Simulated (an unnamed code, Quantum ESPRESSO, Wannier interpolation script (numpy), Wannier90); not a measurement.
# Do two codes agree on the Hall response of FeNi?, part 2 of 2

The same cell of FeNi goes through two programs. Which numbers are robust?

unnamed code, and Quantum ESPRESSO with Wannier90; PBE, plane waves, spinors with spin–orbit coupling; Wannier interpolation.

So far. Step 4 (Berry-phase sums): On the meshes from coarse to fine the spin Hall component z:xy at 200 K reads 101, 123 and 109 (hbar/e) S/cm. The last step changes it by about 14 %, so the sum is not converged. Step 5 (SCF on spinors, Quantum ESPRESSO): The run ends ferromagnetic, in the typed pattern.

## Step 8: Wannier90

Level of this step: PBE plane-wave DFT on spinors with spin-orbit coupling, PseudoDojo norm-conserving fully relativistic potentials; Wannier functions (Wannier90).

The subspace is chosen for smoothness across the zone with the frozen states kept; with no localisation steps the functions are the projections of the trial orbitals on that subspace.

Input file w.win:

```
num_wann = 36
num_bands = 74
exclude_bands = 1-16
dis_win_max = 70.14
dis_froz_max = 21.07
dis_num_iter = 40
dis_conv_tol = 1e-7
dis_mix_ratio = 0.8
num_iter = 0
conv_tol = 1e-6
conv_window = 4
num_print_cycles = 50
guiding_centres = true
spinors = true
spn_formatted = true
write_u_matrices = true
begin projections
f=0.000000,0.000000,0.000000:s;p;d
f=0.500000,0.500000,0.500000:s;p;d
end projections
begin unit_cell_cart
ang
 2.53300000 0.00000000 0.00000000
 0.00000000 2.53300000 0.00000000
 0.00000000 0.00000000 3.58200000
end unit_cell_cart
begin atoms_frac
Fe 0.00000000 0.00000000 0.00000000
Ni 0.50000000 0.50000000 0.50000000
end atoms_frac
mp_grid = 5 5 4
begin kpoints
 0.0000000000 0.0000000000 0.0000000000
 0.0000000000 0.0000000000 0.2500000000
 0.0000000000 0.0000000000 0.5000000000
 ... (the rest of the uniform mesh)
end kpoints
```

The run is started by

```sh
$ OMP_NUM_THREADS=1 mpirun -n 2 wannier90.x w > wannier90.out
```

What it wrote:

```text
[excerpt: banners, tables of k-points and intermediate centres left out]
                                    SYSTEM
                                    ------
                              Lattice Vectors (Ang)
                    a_1     2.533000   0.000000   0.000000
                    a_2     0.000000   2.533000   0.000000
                    a_3     0.000000   0.000000   3.582000
                   Unit Cell Volume:      22.98243  (Ang^3)
                        Reciprocal-Space Vectors (Ang^-1)
                    b_1     2.480531   0.000000   0.000000
[...]
 All done: wannier90 exiting
```

Wannier90's subspace iteration was stopped at its cap, which is common practice; the check of the interpolation is the first test of the model.

Read from the output:

```
gauge-invariant spread : 18.64 Å²
diagonal spread        : 1.19e-5 Å²
off-diagonal spread    : 15.65 Å²
total spread           : 34.29 Å²
```

Interpolated by postw90 (geninterp) along a path through the zone, the model misses the run's bands near the Fermi energy by 23 meV r.m.s. (252 meV at most).

## Step 9: Interpolation on dense meshes

The same sums are made on Wannier90's model.

A script takes Wannier90's subspace and gauge as they are, with no iterations of its own, and reads the exact spin matrices. Pairs of states closer than 0.02 eV are damped in the spin and orbital sums (the key broadening serves the optics alone). Meshes are rounded to multiples of the Wannier mesh, and the results are averaged over the point group, which imposes its zeros and equalities. Vectors are given as (σ_yz, σ_zx, σ_xy). The axis is that of the majority spin, which the programs print as a positive magnetization (up less down electrons); the magnetic moment of electrons points against their spin, so papers that count along it give the other sign.

Input file berry.in:

```
seed = w
model = wannier90
reduce_mesh = true
fermi_energy = 18.07110
temperature = 200
threads = 2
electrons = 18
moments = 0.000 0.000 2.784  0.000 0.000 0.696
meshes = 20 20 16  45 45 36  70 70 56
outer_window = 9.06 70.14
frozen_window = 9.06 21.07
broadening = 0.1
plane = -0.0 -0.5 -0.5  0 1 0  0 0 1
plane_points = 61
node_window = 0.2
node_mesh = 14
```

The run is started by

```sh
$ python berry.py berry.in
```

What it wrote:

```text
Wannier interpolation of Berry-phase quantities

 bands 74, functions 36, k-points 100 (5 5 4), neighbours 6
 states in the outer window: 64 to 73; frozen: 20 to 24
 subspace: Omega_I = 18.6431 A^2 [...]; least singular value of the projections 2.65e-01; [...]; share on the trial orbitals 0.9797
 total spread 34.2898 A^2
   n      centre (A)                     spread (A^2)
   1    0.0000    0.0000    0.0000     1.6032
   2    0.0000    0.0000    0.0000     1.6218
   3    0.0000    0.0000    0.0000     1.5464
   4    0.0000    0.0000    0.0000     1.5758
   5    0.0000    0.0000    0.0000     1.5047
   6    0.0000    0.0000    0.0000     1.5453
[...]
sums are averaged over 16 operations of the point group (8 with time reversal)
 Fermi level of the model for 18 electrons at 200 K: 18.0684 eV (-3 meV from the typed one)
 model ready after 15 s

 anomalous Hall conductivity at the Fermi level (S/cm)
   mesh            T = 0: yz          zx          xy    |  T: yz          zx          xy       seconds   points summed
   20   20   16          0.0         0.0      -117.9  |         0.0         0.0      -124.5      16.3      6400
   45   45   36          0.0         0.0      -138.5  |         0.0         0.0      -140.8      19.3      7500
   70   70   56          0.0         0.0      -342.4  |         0.0         0.0      -160.4      72.5     28800
 mesh 20 20 16: spin Hall z:xy x:yz y:zx     107.5     221.0     234.1; orbital    1289.1    1755.9    1523.8; Nernst   0.000   0.000   0.140
 mesh 45 45 36: spin Hall z:xy x:yz y:zx     115.8     182.3     184.7; orbital    1260.6    1809.4    1519.3; Nernst   0.000   0.000  -0.497
 mesh 70 70 56: spin Hall z:xy x:yz y:zx     109.1     313.2     188.7; orbital    1288.7    1786.6    1526.8; Nernst   0.000   0.000  -0.044
 largest part removed by the averaging on the shifted mesh 20 20 16 (noise of model and mesh): ahc 28, shc 139, ohc 43

 at the Fermi level, T = 200 K: states below 18.000, density of states 1.324 /eV a cell
 anomalous Nernst conductivity yz zx xy (A/(m K)):     0.000     0.000    -0.044
 plasma energies xx yy zz (eV):    6.649    6.649    6.139
 spin moment of the model (muB):    0.000    0.000    3.358
 orbital moment about the atoms (muB):   0.0000   0.0000   0.1082
 spin Hall conductivity ((hbar/e) S/cm); rows current, columns field
   x         0.0        0.0        0.0
             0.0        0.0      313.2
             0.0     -188.7        0.0
   y         0.0        0.0     -313.2
             0.0        0.0        0.0
           188.7        0.0        0.0
   z         0.0      109.1        0.0
          -109.1        0.0        0.0
             0.0        0.0        0.0
 orbital (atom-centred) Hall conductivity ((hbar/e) S/cm); rows current, columns field
   x         0.0        0.0        0.0
             0.0        0.0     1786.6
             0.0    -1526.8        0.0
   y         0.0        0.0    -1786.6
             0.0        0.0        0.0
          1526.8        0.0        0.0
   z         0.0     1288.7        0.0
         -1288.7        0.0        0.0
             0.0        0.0        0.0
[...]
curvature map on 61 x 61 points: largest |Omega| x y z (A^2)        0.0        1.4      419.2

 touching points of neighbouring bands within 0.2 eV: 6 found (12 s; the search isn't exhaustive)
    k (fractional)              lower band  E-EF (eV)  Chern number
  -0.2597   0.2323   0.0000       18       0.173 line or unresolved
   0.2323  -0.2597   0.0000       18       0.173 line or unresolved
   0.2520   0.2365   0.0000       18       0.167 line or unresolved
   0.2431   0.2437   0.0000       18       0.165 line or unresolved
  -0.2452  -0.2418   0.0000       18       0.165 line or unresolved
  -0.2418  -0.2452   0.0000       18       0.165 line or unresolved

 done after 146 s
```

Run time: 2.4 min. Hardware: 2 threads; peak memory 0.45 GiB.

The model follows the run's bands within 1.5 eV of the Fermi energy to 23 meV r.m.s. and 252 meV at worst, inside the 50 and 400 meV that were set as limits.

On the meshes from coarse to fine the Hall conductivity along the spin axis at 200 K reads -124, -141 and -160 S/cm. The last step changes it by about 12 %, so the sum is not converged.

On the meshes from coarse to fine the spin Hall component z:xy at 200 K reads 108, 116 and 109 (hbar/e) S/cm. The last step changes it by about 6 %.

## Step 10: Side by side

Potentials: norm-conserving in the unnamed code, norm-conserving in Quantum ESPRESSO (the same PseudoDojo files). Cutoffs 1070 and 898 eV, self-consistent meshes 8×8×6 and 10×10×8, smearing 0.05 and 0.05 eV.

```csv
quantity,unnamed code,Quantum ESPRESSO
Hall conductivity along the spin axis (S/cm),-153,-160
spin Hall conductivity ((hbar/e) S/cm),109,109
"miss along the path near the Fermi energy, r.m.s. (eV)",0.01426,0.0226
```

The runs together. The anomalous Hall conductivity by shift of the Fermi energy, zero at the neutral filling:

```csv
shift of the Fermi energy (eV),unnamed code (S/cm),Quantum ESPRESSO (S/cm)
-1.4,601,529
-1.2,-325,-556
-1.0,-3733,-2986
-0.8,-1710,-1252
-0.6,-760,-840
-0.4,-717,-778
-0.2,-310,-274
0.0,-153,-160
0.2,-61.9,-99.3
0.4,4.1,45.1
0.6,-50.4,312
0.8,386,504
1.0,-278,-339
1.2,544,459
1.4,-121,-191
```

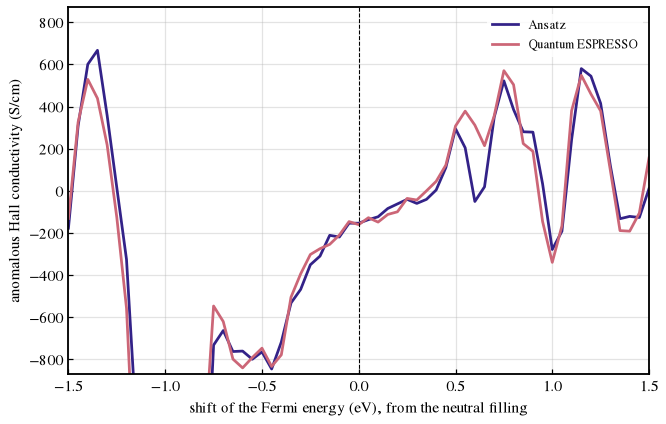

Anomalous Hall conductivity, plotted against shift of the Fermi energy.

## Step 11: Summary of results

```yaml
hall_conductivity_along_the_spin_axis_dft: -153 S/cm
hall_conductivity_along_the_spin_axis_quantum_espresso: -160 S/cm
spin_hall_conductivity_dft: 109 (hbar/e) S/cm
spin_hall_conductivity_quantum_espresso: 109 (hbar/e) S/cm
```

In words: The Hall conductivities, -153 and -160, differ by 4.4 % of the larger, which lies inside the last mesh step of the sums (20), so no difference between the programs is shown. The spin Hall conductivities, 109 and 109, differ by 0 % of the larger, which lies inside the last mesh step of the sums (15), so no difference between the programs is shown. In doubt for the unnamed code: the spin Hall value (not converged in the mesh; on the coarsest mesh the averaging over the point group removed a part that isn't small against it). A shift of the Fermi energy by ±0.1 eV moves the largest component of the unnamed-code model between -219 and -123 S/cm, so doping, disorder or another functional can change it much. Leaving out the off-diagonal position elements (the tight-binding limit) moves the Hall vector by 3.5 %. In doubt for Quantum ESPRESSO: the Hall value (not converged in the mesh) and the spin Hall value (on the coarsest mesh the averaging over the point group removed a part that isn't small against it). Over the scan the two curves (xy) lie furthest apart at a shift of -1.00 eV (-3733 against -2986), which is 20 % of the larger curve's peak. Both models are summed by one script on like meshes, so this tests the states and the Wannier functions, not the sum. The spin operators differ too: projected for the unnamed code, exact for Quantum ESPRESSO. postw90, at 0 K, on coarse meshes and at the typed Fermi energy, gives a Hall vector of (0, 0, -133) S/cm on 15×15×12 and a spin Hall component z:xy of 59.9 on 15×15×12; sums at 0 K on such meshes scatter, so these are rough checks. The self-consistent runs give net moments of 3.40 and 3.38 μB a cell. In the results only the spin Hall component with the spin along the moments is given; where spin–orbit splittings are small, it also hangs on the damping of close pairs (0.02 eV here). Only the intrinsic part is computed; wherever there are carriers, scattering adds side-jump and skew parts of either sign. The typed magnetic state was kept; it was not shown to be the lowest, and a real sample may order otherwise.

[Logs and program files are shortened in this print: banners, set-up blocks, solver, clock and traceback lines can be left out without a mark of their own.]

[Logs are printed without paths, hosts, clocks, repeated set-up lines and the standing remarks that a program may print on its own settings, such as how far it seeks lower states.]

[Hosts, paths, dates, database ids (printed as entryN), source tags and the programs' standing remarks are cut or masked in the printed files.]

[Where a cell is said to come from a database of computed structures, the database is the Materials Project.]

[Lattice constants of own cells that a recipe calls measured were typed without a cited source.]

[This study's Quantum ESPRESSO runs used version 7.5.]
